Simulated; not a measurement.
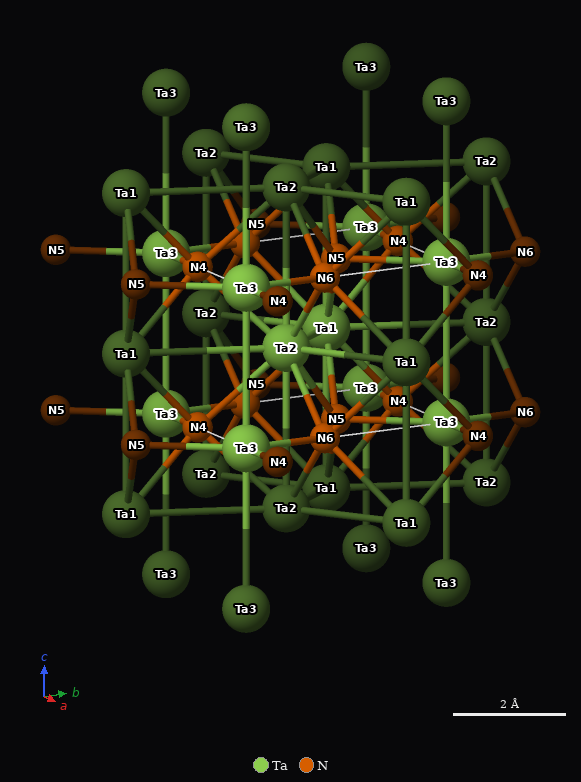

**Figure 1.** The input geometry (ball-and-stick view of the cell of the calculation, seen slightly off an axis; neighbours outside the cell are drawn fainter; atoms are numbered from 1 in the order of the input).

## Run report: TaN, field-gradient calculation

The run: field-gradient calculation of TaN (6 atoms in the cell). Method and program: DFT, PBE, plane waves, PAW, spin-polarised.

Figures and captions count atoms from 1; the log counts them from 0 in places.

### Input file
```yaml
crystal:
  lattice:
    - [5.1960008669, 0.0, 0.0]
    - [-2.5980004334, 4.4998687488, 0.0]
    - [0.0, 0.0, 2.911]
  atoms:
    - { symbol: Ta, position: [0.3333333333, 0.6666666667, 0.5], spin: 2.0 }
    - { symbol: Ta, position: [0.6666666667, 0.3333333333, 0.5], spin: 2.0 }
    - { symbol: Ta, position: [0.0, 0.0, 0.0], spin: 2.0 }
    - { symbol: "N", position: [0.3932215894, 0.0, 0.0] }
    - { symbol: "N", position: [0.6067784106, 0.6067784106, 0.0] }
    - { symbol: "N", position: [0.0, 0.3932215894, 0.0] }
magnetization:
  spin_polarized: true
kpoints:
  mp_grid: { grid: [6, 6, 9], shift: [0.5, 0.5, 0.5] }
scf:
  occupations: { method: fermi_dirac, width: 0.05 }
  mixing: { algorithm: broyden, beta: 0.5, ndim: 4 }
hamiltonian:
  xc: pbe
  pseudopotentials: { kind: paw, frozen_core: stored }
output:
  forces: true
  stress: true
  populations: true
  efg: { quadrupole_moments_barn: { Ta: 3.17, "N": 0.02044 } }
basis:
  xc_grid: 2
```

Launched with:
```bash
dft run input.yaml --threads 1 --pin off --max-ram 3072MiB --backend cpu --events-out ev --progress --plain --runs-dir out
```

### Log
```
Warning: crystal.symmetry: narrowed to the stabiliser of the k-point mesh — unitary ops 12 → 4; excluded 8 operations that carry a point of the 6×6×9 mesh (shift [0.5, 0.5, 0.5]) off the mesh (the run samples exactly the mesh kpoints.mp_grid names, as under crystal.symmetry.detect: false, and its converged state has the mesh's symmetry, not the crystal's; ε∞, the Born charges and the force constants of a linear response (`dielectric:` by the response, `phonons.method: dfpt`) are averaged over those of the crystal's operations that the state keeps within a tolerance, where `mesh_tensors`, `unaveraged_element` or `gamma_mean_max_change_ev_ang2` stands beside them; a row that `dielectric.field_direction` solves alone is averaged likewise, with nothing beside; a Γ-centred mesh of equal divisions is mapped onto itself by every operation and keeps the whole group, as does a half-shifted one under kpoints.further_shifts: images)
Ta: output.efg is read without spin–orbit coupling, which moves field gradients at and beside such atoms by some per cent and up to a factor of two; PAW files take it under magnetization.noncollinear and magnetization.spin_orbit
Engine: dft, x86_64-unknown-linux-gnu
Pseudopotentials: kind: paw
Pseudopotential: Ta, paw, valence charge 13, recommended cutoff 420 eV (normal), Ta.paw
Pseudopotential: N, paw, valence charge 5, recommended cutoff 420 eV (normal), N.paw
Functional definition: PBE
  parameter kappa = 0.804
  parameter beta = 0.06672455060314922
  exchange = pbe_x(kappa = kappa, mu = beta*pi^2/3)
  correlation = pbe_c(beta = beta)
Crystal: 6 atoms, lattice volume = 68.063 Å³
Basis set: ecut = 420 eV, 1287 PW (Γ), exchange–correlation on 72×72×40 points (8 copies of the dense FFT grid, shifted against one another)
Bands: 36, of which v1, the nominal top of the filled ones, is band 27 counted from 1 (26 counted from 0)
Symmetry: 4 space group operations
k-points: 60 of 324 (time reversal used)
Non-local potential: Ta, projectors of the file, l = 0: 3, l = 1: 2, l = 2: 2, l = 3: 1
Non-local potential: N, projectors of the file, l = 0: 2, l = 1: 2, l = 2: 1
PAW form: soft (Blöchl's): semilocal exchange-correlation on the pseudo side does not see the compensation charge
PAW one-centre angular grid: Ta, 590 points (default); XC on 64 Gauss nodes
PAW one-centre angular grid: N, 110 points (default); XC on 64 Gauss nodes
Initial density: superposition of atomic densities (chi_scale 0.1, normalization cell, long waves kept (reshape's long-wave potential 0.01 eV rms))
Starting moments: Σ|m| = 6 μB on 3 of 6 sites
Initial wavefunctions: pseudopotential atomic-orbital guess
Functional: x = pbe(κ = 0.804, μ = 0.2195149727645171), c = pbe(β = 0.06672455060314922)
SCF iter   1: F=—  HF=-30957.033966 eV  |F-HF|=—  |Δ(HF+E_count)|=         —  Δρ=7.02e-2 (↑7.02e-2 ↓5.94e-2)  dr2=3.79e0  dr2_m=1.83e0  M=0.115 μB ∫|m|=0.548 μB  β_m=0.51  ethr=3.10e-3  ⟨swp⟩=6.0  Hψ=17623  notcnv=0
Mixer restart at iter 1: flushing history
preconditioner: auto → Kerker (q_TF=auto, 2.625 Å⁻¹)  [metal: Δε(μ)=0.062 eV  Ē_g=10.800 eV  σ=0.050 eV  W_gap=0.30  n_scr=26 (ndim 4)  ℏωp=24.7 eV  f_vac=0.000  D(μ)=0.47/eV (n_scr^D=0)]
spin=Collinear: Kerker preconditioning applied to the charge; magnetization (m = ρ↑ − ρ↓) channel mixes plain (no charge-response kernel on spin).
SCF iter   2: F=—  HF=-30955.608046 eV  |F-HF|=—  |Δ(HF+E_count)|=    1.43e0  Δρ=3.39e-2 (↑3.39e-2 ↓3.00e-2)  dr2=6.98e-1  dr2_m=4.54e-1  M=0.075 μB ∫|m|=0.365 μB  β_m=0.52  ethr=3.10e-3  ⟨swp⟩=2.2  Hψ=7701  notcnv=0  defer=251  κ⁻¹=1.0e0(r=1)
preconditioner: auto → Resta (q_TF=auto, 2.625 Å⁻¹)  ε∞=6.5  [insulator: Δε(μ)=0.134 eV  Ē_g=10.481 eV  σ=0.050 eV  W_gap=0.58  n_scr=26 (ndim 4)  ℏωp=24.7 eV  f_vac=0.000  D(μ)=0.33/eV (n_scr^D=0)  ε∞_Penn≈6.5]
spin=Collinear: Resta preconditioning applied to the charge; magnetization (m = ρ↑ − ρ↓) channel mixes plain (no charge-response kernel on spin).
SCF iter   3: F=—  HF=-30955.646802 eV  |F-HF|=—  |Δ(HF+E_count)|=   3.88e-2  Δρ=1.23e-2 (↑1.18e-2 ↓1.23e-2)  dr2=1.37e-1  dr2_m=4.79e-2  M=0.029 μB ∫|m|=0.182 μB  β_m=0.50  ethr=1.29e-3  ⟨swp⟩=2.0  Hψ=5942  notcnv=0  defer=247  κ⁻¹=7.2e-2(r=2)
SCF iter   4: F=—  HF=-30955.740570 eV  |F-HF|=—  |Δ(HF+E_count)|=   9.38e-2  Δρ=2.62e-3 (↑2.62e-3 ↓2.57e-3)  dr2=1.37e-2  dr2_m=1.75e-3  M=0.000 μB ∫|m|=0.047 μB  β_m=0.52  ethr=2.54e-4  ⟨swp⟩=2.6  Hψ=7451  notcnv=0  defer=243  κ⁻¹=8.8e-4(r=3)
SCF iter   5: F=—  HF=-30955.763208 eV  |F-HF|=—  |Δ(HF+E_count)|=   2.26e-2  Δρ=1.63e-3 (↑1.40e-3 ↓1.63e-3)  dr2=5.33e-3  dr2_m=5.53e-4  M=0.002 μB ∫|m|=0.029 μB  β_m=0.53  ethr=2.54e-5  ⟨swp⟩=2.4  Hψ=6905  notcnv=0  defer=234  κ⁻¹=2.4e-4(r=4)
SCF iter   6: F=—  HF=-30955.763629 eV  |F-HF|=—  |Δ(HF+E_count)|=   4.20e-4  Δρ=2.89e-4 (↑2.89e-4 ↓2.80e-4)  dr2=2.21e-4  dr2_m=5.77e-6  M=0.000 μB ∫|m|=0.003 μB  β_m=0.52  ethr=9.87e-6  ⟨swp⟩=2.0  Hψ=6853  notcnv=0  defer=243  κ⁻¹=2.4e-3(r=4)
SCF iter   7: F=—  HF=-30955.764503 eV  |F-HF|=—  |Δ(HF+E_count)|=   8.74e-4  Δρ=1.91e-4 (↑1.91e-4 ↓1.78e-4)  dr2=1.22e-4  dr2_m=1.93e-6  M=-0.000 μB ∫|m|=0.001 μB  β_m=0.52  ethr=4.09e-7  ⟨swp⟩=2.0  Hψ=5738  notcnv=0  defer=240  κ⁻¹=7.9e-5(r=4)
SCF iter   8: F=—  HF=-30955.765036 eV  |F-HF|=—  |Δ(HF+E_count)|=   5.33e-4  Δρ=5.79e-5 (↑5.79e-5 ↓3.79e-5)  dr2=3.79e-6  dr2_m=1.83e-7  M=-0.000 μB ∫|m|=0.000 μB  β_m=0.50  ethr=2.26e-7  ⟨swp⟩=2.0  Hψ=7346  notcnv=0  defer=240  κ⁻¹=3.7e-4(r=4)
SCF iter   9: F=—  HF=-30955.765044 eV  |F-HF|=—  |Δ(HF+E_count)|=   8.42e-6  Δρ=2.97e-5 (↑2.97e-5 ↓1.97e-5)  dr2=7.86e-7  dr2_m=6.40e-8  M=-0.000 μB ∫|m|=0.000 μB  β_m=0.50  ethr=7.02e-9  ⟨swp⟩=2.0  Hψ=5791  notcnv=0  defer=240  κ⁻¹=8.4e-5(r=4)
SCF iter  10: F=—  HF=-30955.765047 eV  |F-HF|=—  |Δ(HF+E_count)|=   2.21e-6  Δρ=6.68e-6 (↑6.68e-6 ↓6.39e-6)  dr2=5.99e-8  dr2_m=8.13e-9  M=-0.000 μB ∫|m|=0.000 μB  β_m=0.50  ethr=1.46e-9  ⟨swp⟩=2.1  Hψ=6582  notcnv=0  defer=240  κ⁻¹=4.1e-4(r=4)
SCF iter  11: F=—  HF=-30955.765047 eV  |F-HF|=—  |Δ(HF+E_count)|=   3.02e-8  Δρ=2.94e-6 (↑2.94e-6 ↓2.25e-6)  dr2=1.09e-8  dr2_m=1.10e-9  M=0.000 μB ∫|m|=0.000 μB  β_m=0.52  ethr=1.11e-10  ⟨swp⟩=2.1  Hψ=7367  notcnv=0  defer=240  κ⁻¹=2.1e-4(r=4)
SCF iter  12: F=—  HF=-30955.765047 eV  |F-HF|=—  |Δ(HF+E_count)|=   3.91e-8  Δρ=9.76e-7 (↑9.76e-7 ↓7.74e-7)  dr2=1.15e-9  dr2_m=1.43e-10  M=-0.000 μB ∫|m|=0.000 μB  β_m=0.51  ethr=2.01e-11  ⟨swp⟩=2.0  Hψ=6481  notcnv=0  defer=240  κ⁻¹=4.6e-4(r=4)
SCF iter  13: F=-30955.765047 eV  HF=-30955.765047 eV  |F-HF|=4.58e-9  |Δ(HF+E_count)|=   2.78e-9  Δρ=8.25e-7 (↑8.25e-7 ↓7.78e-7)  dr2=5.06e-9  dr2_m=6.36e-12  M=0.000 μB ∫|m|=0.000 μB  ethr=2.13e-12  ⟨swp⟩=7.0  Hψ=15336  notcnv=0
SCF 1 converged in 13 iterations: F = -30955.765047 eV  dr2 = 5.06e-9
  greatest PAW one-centre occupation: 1.000 electrons in one spin orbital (limit 2), on the Ta atom at site 2 (counted from 0), in its partial waves of l = 0
```

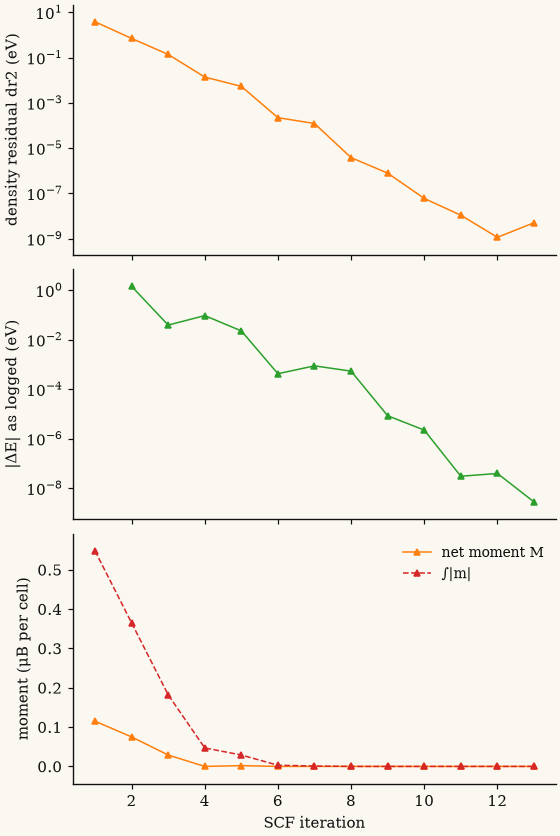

**Figure 2.** Convergence of the self-consistent field: density residual dr2, size of the energy change and magnetic moment against the SCF iteration. The residual comes down, with one marked jump up, by a factor of about 4, at step 13. The net moment goes from 0.1 to 0.0 μB per cell, and ∫|m| falls to zero.

```
WARN: the starting moments were not kept: the SCF closed with an absolute magnetisation of 1.4e-6 μB, where they sum to 6 μB in size (3 sites). That is at most 0.1 of that sum. Measured as dr2_m measures the in/out step, that magnetisation stands 2.9e-13 eV from none, at or under the dr2_threshold of 1.0e-7 eV: it is no larger than a step whose dr2_m would equal this threshold. The system may hold no moment; this SCF shows only that its start led to no more than that. To try another start: raise the starting moments (crystal.atoms[].spin, magnetization.per_species, magnetization.initial_magnetization, or on a non-collinear deck that types none of these the spinor_matrix: blocks that start its atoms; where the total moment is fixed, keep their sum and leave initial_magnetization as it is; typed ones take the place of any that the run laid by itself, positive ones on a crystal's lanthanoids without a Hubbard term where scf.initial_density.shell_occupations: [] is typed) or, if the notice of its spin-set hold's release reads "site moments contracting" or "site moments show no strong build", lengthen the hold (scf.mixing.spin_hold: { on: { confirm: 4 } }). Each may lead to a state that holds a moment. A second SCF, from the converged charge density, with the starting moments and any scf.initial_density.shell_occupations laid on it anew, would have followed, and was not run: the deck does not ask for one (magnetization.retry_lost_moments is false, the default). To let it run, set magnetization.retry_lost_moments: true and run the deck again, where that key's refused combinations let it; where memory then withholds it, that run's warning says so.
this state was not tested for a lower state beside it, because the mixer in use, unlike msr1, does not test its closes by its own steps (another_mixer; see scf.mixing.algorithm and scf.lower_state_search)
SCF converged after 13 iterations
Magnetization: 0.0000 μB (27.0000 up, 27.0000 down)
Absolute magnetization: 0.0000 μB (∫|ρ↑−ρ↓|, with the PAW one-centre terms)
Spin contamination: 0.0000 ħ² per cell (⟨S²⟩ above its minimum at these occupations)
Per-site moments (μB) at R_I (Å): [(7.185535511492518e-9, 0.8920091965193768), (7.1855356825382155e-9, 0.8920091965193768), (-6.483646386088447e-8, 0.8428116342530549), (1.7997022252053224e-7, 0.842811634253055), (1.9881430380622413e-7, 0.8428116342530549), (1.799702225776868e-7, 0.842811634253055)]
Free energy (F): -30955.765047 eV
Harris-Foulkes:  -30955.765047 eV  (|F-HF|=4.58e-9)
Internal energy: -30955.760512 eV  (E = F + TS)
E sigma→0 (E₀):  -30955.762779 eV
Entropy (-TS):   -0.004534 eV (-0.756 meV/atom)
Fermi energy:    19.820398 eV
--- Per-component energies (eV) ---
  E_band       = -217.908190
  E_kinetic    = 1498.846954
  E_local      = -2030.923250  (includes V_loc(G=0)·N_el)
  E_nonlocal   = 180.288961
  E_hartree    = 689.363984
  E_xc         = -839.303576
  E_vxc        = -846.356064  (∫ρ·V_xc dr)
  E_paw        = -25573.152185  (= ΣΔE_a)
  E_vpaw       = -398.493829  (= ΣTr[D̂ρ^β])
  E_aug_tail   = 0.000862  (compensation charges beyond the density's cutoff)
  E_ewald      = -4880.882261
  E_smearing   = -0.004534  (= −TS)
  E_closure    = 0.000000  (closes the sum)
  Σ components = -30955.765047   (vs F -30955.765047, Δ=0.00e0)
--- Forces (eV/Å), atoms counted from 1 ---
  atom   1  Ta     0.02853954    -0.03028216     0.00000000
  atom   2  Ta    -0.04049489     0.00957489     0.00000000
  atom   3  Ta     0.00754425     0.01306703     0.00000000
  atom   4  N     -0.00517698    -0.00414536     0.00000000
  atom   5  N      0.01058951     0.01834157     0.00000000
  atom   6  N     -0.00100150    -0.00655607     0.00000000
  max |Σ_I F_I| component: 9.88e-8 eV/Å
--- Stress (GPa, compression-positive) ---
        5.052767       0.074794       0.000000
        0.074794       5.139132       0.000000
        0.000000       0.000000       4.380536
  P = ⅓ Tr σ = 4.8575 GPa (48.575 kbar)
--- PAW observables at the nuclei: V_zz in 10²¹ V/m², potentials from the cell's mean, atoms counted from 1 ---
  atom   1  Ta V_zz =   -19.718760   η = 0.0025   by run symmetry: allowed   C_q = -1511.4480 MHz
            electrostatic potential = -14499.329537 V   contact ρ = 8154437.502092 e/Å³   contact ρ_s (e/Å³): all electrons -0.000022, valence -0.000018
  atom   2  Ta V_zz =   -19.718760   η = 0.0025   by run symmetry: allowed   C_q = -1511.4480 MHz
            electrostatic potential = -14499.329537 V   contact ρ = 8154437.502083 e/Å³   contact ρ_s (e/Å³): all electrons -0.000011, valence -0.000018
  atom   3  Ta V_zz =   +16.224681   η = 0.0074   by run symmetry: allowed   C_q = +1243.6260 MHz
            electrostatic potential = -14499.912512 V   contact ρ = 8154499.083124 e/Å³   contact ρ_s (e/Å³): all electrons -0.000018, valence -0.000019
  atom   4  N  V_zz =    -1.481877   η = 0.3750   by run symmetry: allowed   C_q = -0.7324 MHz
            electrostatic potential = -528.660368 V   contact ρ = 1414.016712 e/Å³   contact ρ_s (e/Å³): all electrons +0.000004, valence +0.000004
  atom   5  N  V_zz =    -1.495554   η = 0.3586   by run symmetry: allowed   C_q = -0.7392 MHz
            electrostatic potential = -528.662764 V   contact ρ = 1414.018480 e/Å³   contact ρ_s (e/Å³): all electrons +0.000004, valence +0.000004
  atom   6  N  V_zz =    -1.481877   η = 0.3750   by run symmetry: allowed   C_q = -0.7324 MHz
            electrostatic potential = -528.660368 V   contact ρ = 1414.016712 e/Å³   contact ρ_s (e/Å³): all electrons +0.000004, valence +0.000004
--- Band table (eV; the first three rows and the last of 120) ---
  k-point 0 ↑: bands = ["-49.6327", "-49.5917", "-48.9928", "-16.4686", "-16.4485", "-16.0843", "-16.0758", "-15.9494", "-15.8474", "-15.6862", "-15.6689", "-15.0574", "1.5755", "3.9297", "4.0373", "10.5842", "12.4295", "13.1965", "13.4964", "13.9187", "13.9902", "14.5833", "14.8407", "15.6491", "16.3446", "17.3008", "18.5437", "19.5261", "20.5567", "20.7795", "21.0854", "21.7801", "22.4236", "22.7509", "22.8915", "23.0402"]
  k-point 1 ↑: bands = ["-49.6228", "-49.5822", "-48.9842", "-16.4344", "-16.4143", "-16.1479", "-16.0550", "-16.0447", "-16.0237", "-15.6781", "-15.6663", "-15.2079", "1.9985", "3.8543", "3.9193", "11.2904", "12.2691", "12.7613", "13.5539", "13.6540", "13.8774", "14.0552", "14.6613", "15.1164", "17.2680", "17.8191", "18.0660", "19.3827", "21.0226", "21.3474", "21.5568", "21.8717", "22.3030", "23.0285", "23.2563", "23.4021"]
  k-point 2 ↑: bands = ["-49.6076", "-49.5675", "-48.9711", "-16.4375", "-16.3802", "-16.3617", "-16.2845", "-16.0092", "-15.9931", "-15.6707", "-15.6655", "-15.4310", "2.6855", "3.7153", "3.7300", "11.8511", "12.1903", "12.5067", "12.5296", "13.3048", "13.4393", "14.3976", "14.7167", "14.9425", "17.6181", "17.6984", "18.9001", "20.3254", "21.1181", "21.5719", "21.9172", "22.0264", "22.7764", "23.0610", "23.2441", "23.9987"]
  k-point 59 ↓: bands = ["-49.5782", "-49.5603", "-48.9549", "-16.7434", "-16.6426", "-16.3351", "-16.2413", "-16.0222", "-15.9000", "-15.6741", "-15.6719", "-15.6469", "3.2533", "3.6070", "3.9294", "11.0580", "11.9086", "12.1084", "12.1480", "12.7823", "13.5256", "14.3482", "15.0147", "15.6999", "16.5003", "17.6503", "18.9489", "20.3549", "21.1443", "22.8207", "22.9055", "23.0025", "23.4909", "23.9958", "24.7258", "25.0751"]
--- Löwdin populations: 6 sites ---
  site symbol       q [e]    m [muB]
     0     Ta     12.1415     0.0000
     1     Ta     12.1415     0.0000
     2     Ta     12.3847    -0.0000
     3      N      5.6841     0.0000
     4      N      5.6843     0.0000
     5      N      5.6841     0.0000
  spilling = 0.005183 (of n_electrons = 54.000000)
```

### File populations.tsv
```
# site	symbol	l	j	q_up	q_dn
# orbitals = lowdin
# n_electrons = 54.000000
# spilling = 0.005183
0	Ta	0_5S	-	0.976078	0.976078
0	Ta	0_6S	-	0.264871	0.264871
0	Ta	1_5P	-	2.992252	2.992252
0	Ta	2_5D	-	1.837530	1.837530
1	Ta	0_5S	-	0.976078	0.976078
1	Ta	0_6S	-	0.264871	0.264871
1	Ta	1_5P	-	2.992252	2.992252
1	Ta	2_5D	-	1.837530	1.837530
2	Ta	0_5S	-	0.979106	0.979106
2	Ta	0_6S	-	0.325639	0.325639
2	Ta	1_5P	-	2.989036	2.989036
2	Ta	2_5D	-	1.898583	1.898583
3	N	0_2S	-	0.733044	0.733044
3	N	1_2P	-	2.108999	2.108999
4	N	0_2S	-	0.733088	0.733088
4	N	1_2P	-	2.109049	2.109048
5	N	0_2S	-	0.733044	0.733044
5	N	1_2P	-	2.108999	2.108999
```

### Results in brief

```json
{"quantity": "outcome", "value": "converged"}
{"quantity": "space group (tolerance 0.01 Å)", "value": "P-62m (189)"}
{"quantity": "electrons treated", "value": "54"}
{"quantity": "free energy", "value": "−30955.7650 eV"}
{"quantity": "Fermi energy", "value": "19.820 eV"}
{"quantity": "net moment of the cell", "value": "0.00 μB"}
{"quantity": "integrated absolute moment", "value": "0.00 μB"}
{"quantity": "pressure", "value": "4.86 GPa"}
{"quantity": "field gradient V_zz (10²¹ V/m²)", "value": "Ta −19.72, Ta −19.72, Ta 16.22, N −1.48, N −1.50, N −1.48"}
{"quantity": "largest force (length of the vector), held atoms and coordinates included", "value": "0.042 eV/Å"}
{"quantity": "hardware", "value": "1 thread of AMD EPYC (Zen 5), 64 GiB of memory available, shared host"}
{"quantity": "wall time", "value": "15 s"}
{"quantity": "peak memory", "value": "0.55 GiB"}
```

### Remarks

Settings chosen away from the usual ones: kpoints.mp_grid.shift = [0.5, 0.5, 0.5], basis.xc_grid = 2, scf.mixing.algorithm = "broyden", scf.mixing.beta = 0.5, scf.mixing.ndim = 4. Warnings of the run: the field gradients leave out spin–orbit coupling; some starting moments were not kept; the state was not tested for a lower one; the k-point mesh lowers the symmetry that the run can use. Spin–orbit coupling is left out, which matters for Ta.
